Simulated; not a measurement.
**Single-point calculation, with input and output: CH3Si2**

System: CH3Si2, multiplicity 2, SMILES [SiH]#C[SiH2].
Method: UHF-CCSD(T), frozen core/def2-TZVPP.

The geometry is a minimum found at another level. The geometry comes from this level: PBE0-D4/def2-TZVP.

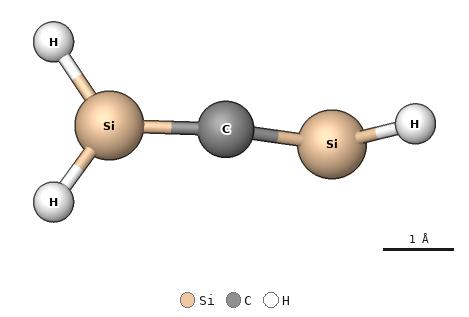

Fig. 1: The structure (ball-and-stick view, seen at a tilt).

Input file:
```yaml
crystal:
  periodic: [false, false, false]
  atoms:
    - {symbol: Si, position_ang: [-1.008316, -1.774751, -0.312580]}
    - {symbol: C, position_ang: [-0.250594, -0.303631, -0.090807]}
    - {symbol: Si, position_ang: [0.874088, 0.891226, 0.335419]}
    - {symbol: H, position_ang: [-2.359709, -1.855121, -0.960518]}
    - {symbol: H, position_ang: [1.907946, 1.410799, -0.589388]}
    - {symbol: H, position_ang: [0.836586, 1.631467, 1.617874]}
basis:
  gaussian: {orbitals: def2-TZVPP}
magnetization: {spin_polarized: true, initial_magnetization: 1}
correlation: {method: ccsd_t}
scf: {omitted_lower_state_checks: [cluster_reference]}
```

Hardware: 2 threads of Intel Xeon, 163 GiB of memory available, shared host.

Launch command:
```bash
dft run in.yaml --threads 2 --pin off --events-out ev --progress --plain --max-ram 4352MiB
```

What the program printed:
```
Functional definition: HF
  name "HF"
  cite "Fock, Z. Phys. 61, 126 (1930) doi:10.1007/BF01340294"
  parent pbe
  exchange = exact_x
  correlation = 0
these checks for a lower state are left out or cut short: cluster_reference
913 factors; integrals over basis functions are off by at most 1.1e-3 eV
mean field evaluation 1: about -16794.7374 eV, gradient 2.7e1 eV
mean field evaluation 2: about -16794.7417 eV, gradient 2.7e1 eV
mean field evaluation 4: about -16798.8856 eV, gradient 3.4e0 eV
mean field evaluation 8: about -16799.1464 eV, gradient 6.4e-1 eV
mean field evaluation 16: about -16799.3527 eV, gradient 2.6e-3 eV
mean field evaluation 32: about -16799.3527 eV, gradient 1.3e-4 eV
mean field evaluation 64: about -16799.1173 eV, gradient 7.9e-1 eV
mean field evaluation 96: about -16799.3422 eV, gradient 5.1e-1 eV
mean field evaluation 128: about -16799.3510 eV, gradient 2.2e-1 eV
mean field -16799.35274304 eV, -617.3648262963 hartree, gradient 7.8e-6 eV, S^2 1.454178; 10 other end points of the search recorded, 0 dependent functions left out
11 core orbitals not correlated: weight in the atoms' cores, before any rotation towards them, 1.000 or more for the frozen orbitals, at most 0.000 for the correlated occupied ones
reference -16799.35274304 eV, -617.3648262963 hartree; 8, 7 occupied and 138, 139 virtual orbitals, 913 factors
second order -9.11698805 eV of doubles, -0.00000000 eV of singles
cycle   1  -9.78037593 eV  change   -6.6e-1 eV  update   1.3e-1
cycle   2  -10.32165118 eV  change   -5.4e-1 eV  update   6.3e-2
cycle   3  -10.55148428 eV  change   -2.3e-1 eV  update   5.2e-2
cycle   4  -10.66375730 eV  change   -1.1e-1 eV  update   3.2e-2
cycle   5  -10.68948318 eV  change   -2.6e-2 eV  update   1.1e-2
cycle   6  -10.69926177 eV  change   -9.8e-3 eV  update   4.7e-3
cycle   7  -10.70177616 eV  change   -2.5e-3 eV  update   2.1e-3
cycle   8  -10.70211136 eV  change   -3.4e-4 eV  update   1.2e-3
cycle   9  -10.70214986 eV  change   -3.8e-5 eV  update   7.1e-4
cycle  10  -10.70251380 eV  change   -3.6e-4 eV  update   3.8e-4
cycle  11  -10.70260114 eV  change   -8.7e-5 eV  update   2.0e-4
cycle  12  -10.70255753 eV  change    4.4e-5 eV  update   1.2e-4
cycle  13  -10.70250547 eV  change    5.2e-5 eV  update   6.2e-5
cycle  14  -10.70247452 eV  change    3.1e-5 eV  update   3.2e-5
cycle  15  -10.70247980 eV  change   -5.3e-6 eV  update   1.7e-5
```

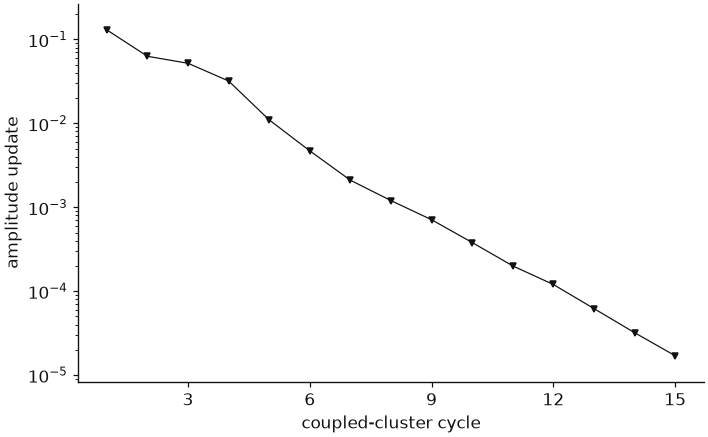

Fig. 2: Convergence of the coupled-cluster equations: amplitude update against the coupled-cluster cycle. The residual falls at every step.

```
perturbative correction -0.61618785 eV, -0.0226444858 hartree
Total energy: -16810.67141069 eV, -617.7807796606 hartree
Checks for a lower state left out: cluster_reference
```

Results in brief:

```tsv
quantity	value
outcome	converged
total energy	−16810.6714 eV
mean-field energy	−16799.3527 eV
CCSD correlation	−10.7025 eV
(T) correction	−0.6162 eV
T1 diagnostic	0.073
⟨S²⟩	1.454
SCF solution under orbital rotations	stable
wall time	55 s (CPU time 1.8 min)
peak memory	2.3 GiB
```

Remarks:

⟨S²⟩ is 1.45 against 0.75 for a pure state: the solution is spin-contaminated.
